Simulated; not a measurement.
# Charge state −1 of H_i (6-fold void) in AlH3 (Fd-3m), part 2 of 2

Wanted: the geometry of H_i (6-fold void) at charge −1 in AlH3 (Fd-3m), and the states that it brings. We take a cell of 64 host atoms with 1 H put in.

Plane-wave PAW DFT, PBEsol; relaxation and single points of a defect supercell at fixed charge in a uniform background.

So far: The starting structure; Relaxing the atoms, PBEsol.

## (3) Single point

Level of this step: plane-wave PAW DFT, PBEsol; single point of a charged defect supercell on the structure relaxed with PBEsol.

The relaxed structure is kept and the sampling changed to a 2×2×2 shifted mesh. This run also reports how far each state near the gap is spread.

The sampling is now a 2×2×2 shifted mesh.

The input, qm1.point/input.yaml:

```yaml
crystal:
  checkpoint: "../qm1.relax.run"
  host: checkpoint
total_charge: -1
basis:
  ecutwfc: 420
  xc_grid: 2
hamiltonian:
  xc: pbesol
kpoints:
  mp_grid: { grid: [2, 2, 2], shift: [0.5, 0.5, 0.5] }
scf:
  occupations: { method: fermi_dirac, width: 0.01 }
  max_iter: 60
output:
  forces: true
  eigenvalues: true
  charged_corrections:
    epsilon: 3.61
    static_epsilon: 7.73
    defect_position: [0.93009, 0.93009, 0.93009]
  eigenstates: { localisation: true }
  populations: true
  band_densities: [{ bands: [v1, v1] }, { bands: [c1, c1] }]
  write_density: true
  write_potential: true
  volumetric_format: npy
checkpoint:
  read: "../qm1.relax.run"
  write: "../qm1.point.run"
  compress: false
  write_wavefunctions: false
  write_every: 100000
```

Command:

```sh
$ dft run input.yaml --threads 4 --pin off --max-ram 7536MiB --backend cpu --events-out ev --progress --plain --runs-dir out
```

Numbers of over 12 decimals in the logs are rounded to 6 here.

The program printed:

```text
[...]
crystal.checkpoint: the structure is that of <dir>, a `relax` run, at its step 11: its result, under pbesol at a charge of -1 e; 65 atoms read, 0 with a starting moment; crystal.structure_sha256 for this input is
[...]
Crystal: 65 atoms, lattice volume = 734.122 Å³
Basis set: ecut = 420 eV, 14363 PW (Γ), exchange–correlation on 128×128×128 points (8 copies of the dense FFT grid, shifted against one another)
Bands: 114, of which v1, the nominal top of the filled ones, is band 49 counted from 1 (48 counted from 0)
Symmetry: 1 space group operations
[...]
k-points: 4 of 8 (time reversal used)
[...]
SCF iter   5: F=-9155.796495 eV  HF=-9155.796495 eV  |F-HF|=1.40e-7  |Δ(HF+E_count)|=   6.95e-7  Δρ=2.26e-6  dr2=9.63e-8  ethr=1.02e-10  ⟨swp⟩=18.2  Hψ=3717  notcnv=0
SCF 1 converged in 5 iterations: F = -9155.796495 eV  dr2 = 9.63e-8
[...]
WARN: The input density's exchange-correlation potential varies sharply where the density is thin. Do not read a vacuum level from v_tot or v_xc, or from such a field of the output density. [...]
SCF converged after 5 iterations
Free energy (F): -9155.796495 eV
[...]
Internal energy: -9155.796495 eV  (E = F + TS)
E sigma→0 (E₀):  -9155.796495 eV
Fermi energy:    1.757449 eV
[...]
--- Forces (eV/Å), atoms counted from 1 ---
  atom   1  Al    -0.02602558     0.00660120    -0.00506831
  atom   2  Al    -0.02499855    -0.00505985     0.00915382
  [... 1 atom left out ...]
  atom   4  Al     0.04709988    -0.00636618    -0.00959635
  [... 3 atoms left out ...]
  atom   8  Al    -0.01638316     0.04507718    -0.01996464
  [... 3 atoms left out ...]
  atom  12  Al    -0.01359648    -0.01767430     0.04427245
  [... 8 atoms left out ...]
  atom  21  H      0.03342512     0.04284238    -0.01808857
  [... 8 atoms left out ...]
  atom  30  H      0.03245217    -0.01861793     0.04482748
  [... 8 atoms left out ...]
  atom  39  H     -0.01882450     0.03938648     0.03902669
  [... 4 atoms left out ...]
  atom  44  H      0.00045824    -0.00936236     0.01250916
  [... 7 atoms left out ...]
  atom  52  H     -0.00409425     0.01201160    -0.00846236
  [... 7 atoms left out ...]
  atom  60  H      0.00629795    -0.00049091    -0.00165368
  [... 4 atoms left out ...]
  atom  65  H     -0.01508354    -0.01089531    -0.01069985
  max |Σ_I F_I| component: 9.83e-6 eV/Å
--- Charged-cell corrections in eV (Makov–Payne, q = -1.000 e, ε = 3.610 of the electrons, 7.730 with the ions) ---
[...]
E_corr1          = +0.627283  (monopole, q²α_M/2εL)
  F Makov-Payne    = n/a  (the rows are of the electrons' constant alone; dft place-levels tells what screens the charge)
[...]
--- Band table (eV) ---
[...]
[... further k-points left out ...]
--- Löwdin populations: 65 sites ---
  site symbol       q [e]
     0     Al      2.3492
     1     Al      2.3492
  [... 1 atom left out ...]
     3     Al      2.3466
  [... 3 atoms left out ...]
     7     Al      2.3464
  [... 3 atoms left out ...]
    11     Al      2.3464
  [... 8 atoms left out ...]
    20      H      1.2039
  [... 8 atoms left out ...]
    29      H      1.2039
  [... 8 atoms left out ...]
    38      H      1.2037
  [... 4 atoms left out ...]
    43      H      1.2176
  [... 7 atoms left out ...]
    51      H      1.2176
  [... 7 atoms left out ...]
    59      H      1.2175
  [... 4 atoms left out ...]
    64      H      1.2198
  spilling = 0.013964 (of n_electrons = 98.000000)
--- Band densities, each state counted as filled ---
  window                                       electrons  max residual (eV)  cut levels
  bands: [v1, v1]                               2.000000             1.2e-9           0
  bands: [c1, c1]                               2.000000             2.4e-4           0
```

It took 20 s on 4 threads of Arm Neoverse V1, shared host; peak memory 1.7 GiB; 74 s of CPU time.

Reading the cycles: dr2 is the Hartree energy of the density residual (eV), the measure of convergence; HF is the Harris–Foulkes estimate of the energy, which meets the free energy F at convergence.

Under PBEsol at a 2×2×2 shifted mesh the largest force component on this structure is 0.05 eV/Å.

From eigenstates.tsv, first k-point; energies on the run's zero. The participation number counts the atoms that a state is spread over, of 65; bands count from 0.

```
spin  band  energy (eV)  occupation  participation  largest share on  share
both    43       -1.182        2.00           41.6               H63   0.05
both    44       -0.994        2.00           38.6               H40   0.06
both    45       -0.994        2.00           38.5               H32   0.06
both    46       -0.413        2.00           33.3               H28   0.07
both    47       -0.411        2.00           33.3               H36   0.07
both    48        0.315        2.00            8.6               H65   0.24
both    49        3.242        0.00           47.9              Al15   0.06
both    50        3.244        0.00           48.3              Al14   0.05
both    51        3.323        0.00           48.7              Al16   0.05
both    52        3.596        0.00           47.5               Al8   0.05
both    53        3.597        0.00           38.2               Al4   0.06
```

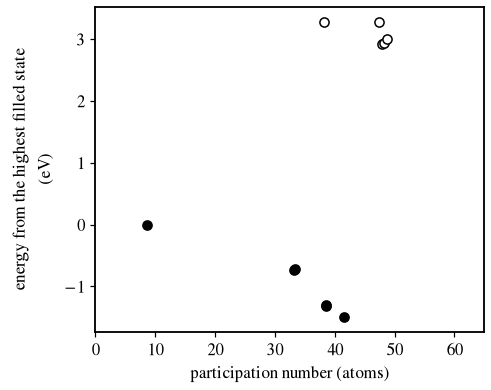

States next to the filling edge at the first k-point: energy against spread. Filled marks are occupied, open marks empty.

Under PBEsol at the first k-point of a 2×2×2 shifted mesh, the highest filled state is spread over 9 of 65 atoms, and the lowest empty one, 2.93 eV above it, is spread over 48 of 65 atoms.

Valence electrons by atom (Löwdin), nearest atoms first, with the excess over far atoms of the same element, which can also hold differences between inequivalent host sites (the log counts sites from 0):

```
atom  distance from the centre (Å)  electrons  excess
 H65                          1.21      1.220   0.013
 H39                          2.18      1.204  -0.003
 H21                          2.18      1.204  -0.003
 H30                          2.18      1.204  -0.003
Al12                          2.67      2.346   0.002
 Al8                          2.67      2.346   0.002
 Al4                          2.67      2.347   0.002
 H52                          2.84      1.218   0.011
```

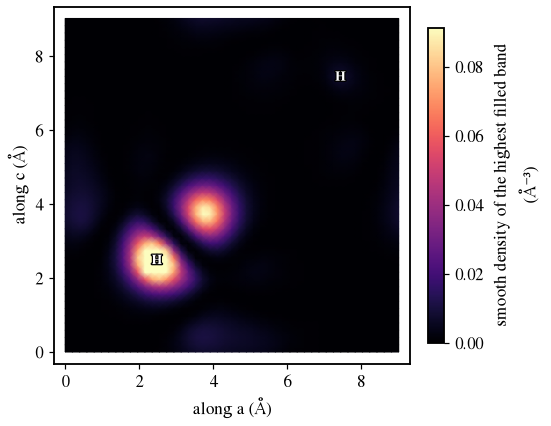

Smooth density of the highest filled band in the ac plane at fractional y = 0.930, through the centre, with atoms of H within 0.45 Å of it.

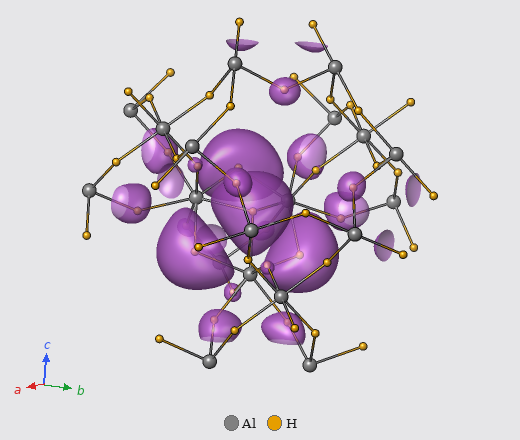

Surface of smooth density of the highest filled band = 0.01 Å⁻³, which holds about 70 % of the integral of its size. Atoms within 5.5 Å of the centre are drawn.

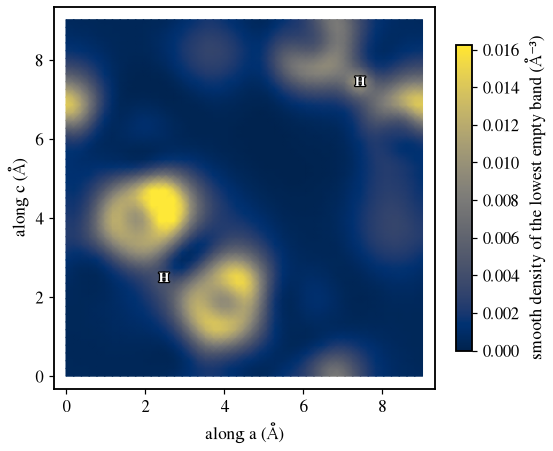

Smooth density of the lowest empty band in the ac plane at fractional y = 0.930, through the centre, with atoms of H within 0.45 Å of it.

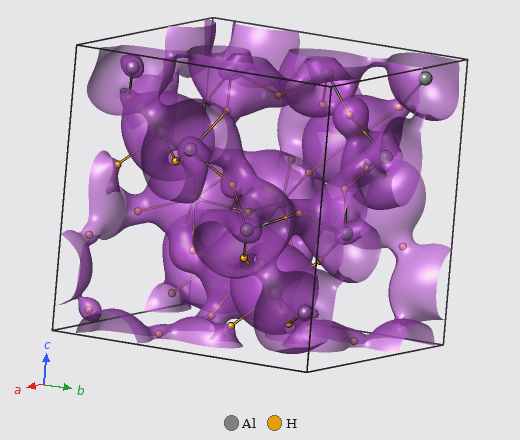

Surface of smooth density of the lowest empty band = 0.0031 Å⁻³, which holds about 70 % of the integral of its size. Bonds to atoms that aren't drawn are left out.

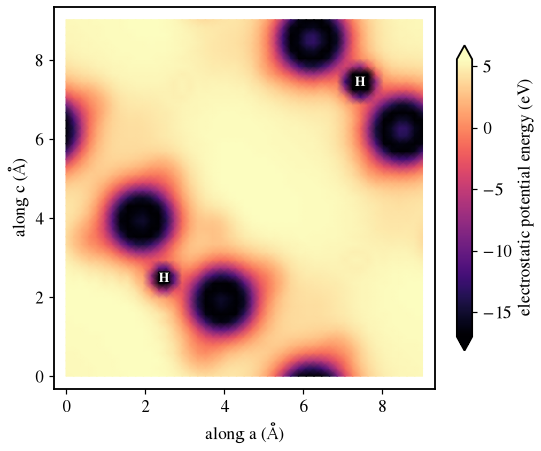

Electrostatic potential energy in the ac plane at fractional y = 0.930, through the centre, with atoms of H within 0.45 Å of it. With pseudopotentials it is smooth inside the atoms' cores, unlike the true potential.

From the caveats of place-levels on the PBEsol run of this state at a 2×2×2 shifted mesh, each cut to its opening words:

- charge −1: it parts from the run at its places by a charge that spreads by about 1.6 Å along one vector (1.6 Å or more is wide), by its potential at epsilon 3.61, taken [...]
- charge −1: its alignment with the host at atomic sites is doubtful: the cell is too small to show whether the defect's potential has decayed: take a larger one

## (4) Summary of results

```
charge                                                                 : −1
total moment                                                           : none, the run has no spin polarisation
energy gained in the first finished relaxation of this state as set up : 1.54 eV, from the start as set up
largest displacement from the places given at the start                : 1.21 Å
neighbours of H65                                                      : Al 1.87, Al 1.87, Al 1.89, H 2.10, H 2.10, H 2.11 Å
highest filled state at the first k-point                              : spread over 9 of 65 atoms
lowest empty state at the first k-point                                : 2.93 eV above it, spread over 48 of 65 atoms
```

**Reading.** At charge −1 the cell relaxes by 1.54 eV from its start (a figure that depends in part on that start) in its first finished relaxation; after the last one (PBEsol) atoms stand up to 1.21 Å from the places given at the start; at the first k-point the highest filled state is spread over 9 of 65 atoms and the lowest empty one lies 2.93 eV above it. place-levels (PBEsol) holds charge −1 at 0 μB, and puts (0/−1) at 1.29 eV (no change of the lowest state) above the valence top, with a gap of 2.94 eV. The energy fell by 1.541 eV from the randomly displaced start; against the sites as typed, H65 ends farthest off, by 1.21 Å, once the mean shift is taken out. H65 ends 1.21 Å from where it was put, so the defect's name tells the start alone. Against a neutral run at the same places, place-levels reads the difference in charge as wide (1.57 Å where it is widest against the cell, wide from 1.56 Å); the carrier so read can be that of either run. Limits: PBEsol makes the gap too small and tends to spread out bound carriers.

[Logs are printed without paths, hosts, clocks, repeated set-up lines and the standing remarks that a program may print on its own settings, such as how far it seeks lower states.]

[Hosts, paths, dates, database ids (printed as entryN), source tags and the programs' standing remarks are cut or masked in the printed files.]

[A defect's name tells the site on which it was built; relaxed atoms can leave that site.]

[For some hosts the program warned that the k-mesh of the response run may be too coarse for force constants and the static dielectric constant; such warnings are not shown here.]
